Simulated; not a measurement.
# PdTe₂: electron bands

A single layer of PdTe₂ with a hexagonal cell, 2.8 Å from its lowest to its highest nuclei; a = 3.973 Å in the plane. The plot shows bands computed with PBE (a plane-wave cutoff of 420 eV and 6 × 6 × 1 k-points). Dots are the computed points. Zero is the top of the valence band.

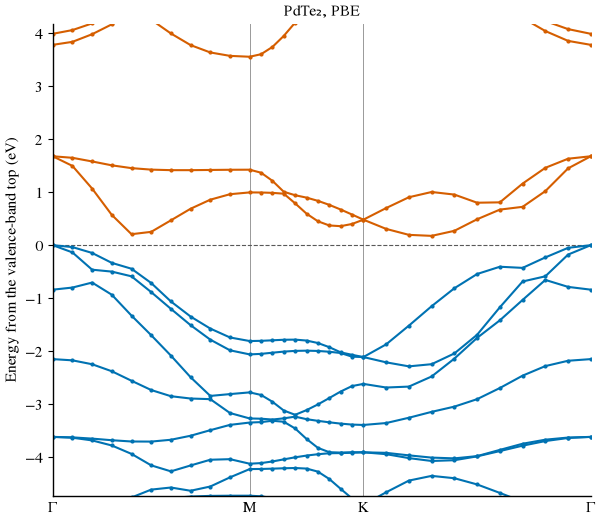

Along this path the valence-band top lies at Γ and the conduction-band bottom between K and Γ (about 30 % of the way from K). That makes an indirect gap of 0.18 eV. Vertical transitions start at 0.65 eV, between Γ and M (about 40 % of the way from Γ). Spin–orbit coupling is left out.

| point | highest filled (eV) | lowest empty (eV) | difference (eV) |
| --- | --- | --- | --- |
| Γ | 0.00 | 1.68 | 1.68 |
| M | −1.81 | 1.00 | 2.81 |
| K | −2.11 | 0.48 | 2.59 |

Cost of the run (SCF and bands, PBE, Te2Pd, 3 atoms, k-mesh 6×6×1, cutoff 420 eV): 5.6 s of wall time on 4 threads of Arm Neoverse V1, shared host.
